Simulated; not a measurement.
# Phonons of Au with PBEsol and PBE+D3(BJ)

Gold (Au, space group Fm3̄m, No. 225). Each set was computed at the lattice constants that its functional gives at zero pressure. Both runs share their settings: phonons by linear response on a 4 × 4 × 4 mesh of wavevectors (a plane-wave cutoff of 420 eV and 24 × 24 × 24 k-points).

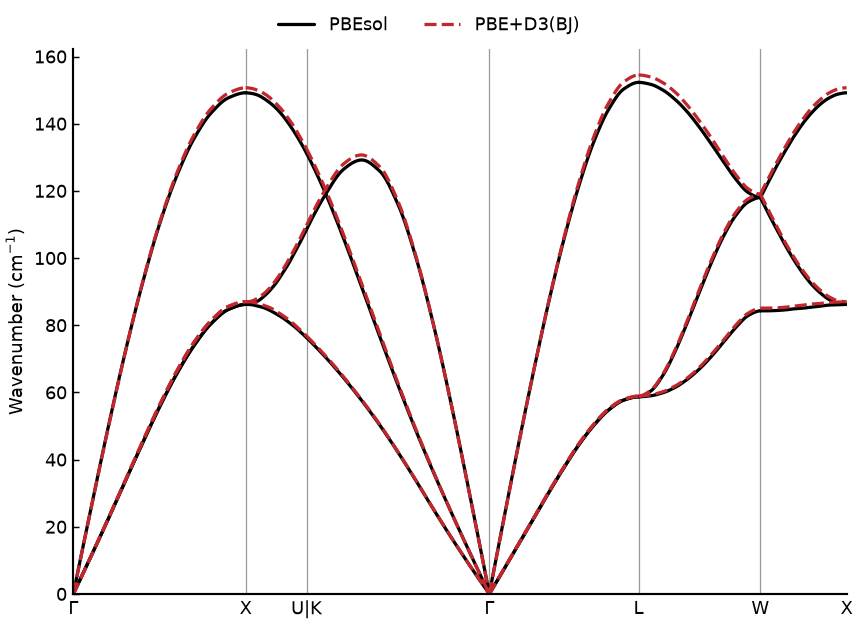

| functional | lattice constants | highest frequency on the path |
| --- | --- | --- |
| PBEsol | a = 4.083 Å | 152 cm⁻¹ |
| PBE+D3(BJ) | a = 4.103 Å | 154 cm⁻¹ |

The highest frequency is 154 cm⁻¹ with PBE+D3(BJ) and 152 cm⁻¹ with PBEsol, 1.4 % apart. At X the lowest branch lies at 86.2 cm⁻¹ (PBEsol) and 87.0 cm⁻¹ (PBE+D3(BJ)).

What the underlying runs cost (DFPT phonons, Au, 1 atom, k-mesh 24×24×24, cutoff 420 eV, q-mesh 4×4×4), all on 4 threads of Arm Neoverse V2, shared host:

| level | wall time |
| --- | --- |
| PBEsol | 4.8 min |
| PBE+D3(BJ) | 4.8 min |
